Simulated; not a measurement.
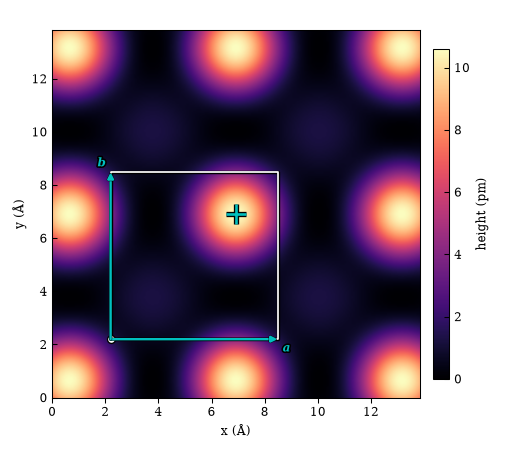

Constant-current image at a set point of 1.1 × 10⁻⁵ e/Å³, sample bias +0.50 V, of Mo(100) (Im-3m bulk, 5 atomic planes (those closer than 0.6 Å count as one), 6 Å) with one defect or adsorbate in every 2 × 2 cell; the cross marks its site, and a white outline, where drawn, is that cell.

Images follow the Tersoff–Hamann model: the current is the local density of the sample's states between the Fermi level and the bias, at the tip's centre. Bias windows are sharp sums over the levels of the k mesh.

Theory: DFT PBE, scalar-relativistic, plane waves, PAW. Cutoff 420 eV, 10 × 10 k-points, Gaussian smearing 0.1 eV, dipole correction. The slab is a cut without reconstruction beyond its cell, at the source's lattice constants, with its lower half held fixed and the rest relaxed. The defects repeat every 6.3 Å and interact, so states at the Fermi level and the work function belong to this dense array. No spin polarisation. Spin–orbit coupling is left out; with Pt it can shift levels and gaps. The run warns that the functional's potential is rough in the thin density of the vacuum, where the tip is; weak contrasts and barriers may feel it. On this mesh the free atoms still feel up to 0.08 eV/Å.

**The feature is Pt in place of Mo. How does it appear?**

Its site appears as a protrusion about 10 pm above the mean of the area farther than 3.6 Å from it. The brightest spots lie over the Pt dopant; the darkest points are over the top Mo atoms next to the dopant. So weak a contrast (11 pm) depends on the k-mesh and on the tip.

The relaxed structure:

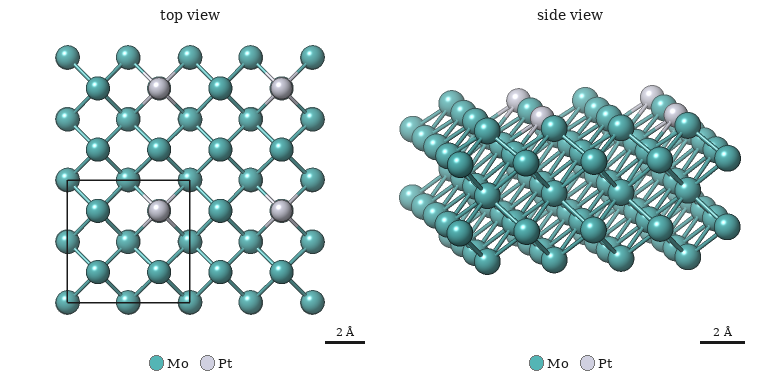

Of two timed runs behind this (inputs of 20 atoms), the shorter needed 2.6 min of wall time and the longer 7.2 min, on 4 threads of Arm Neoverse V2. For example: PBE relaxation, 2.6 min. Launch command: `dft run input.yaml --threads 4 --pin off --max-ram 8847MiB --backend cpu --events-out ev --progress --plain --runs-dir out`. The hosts were shared, so the times are rough. The program was a development build.
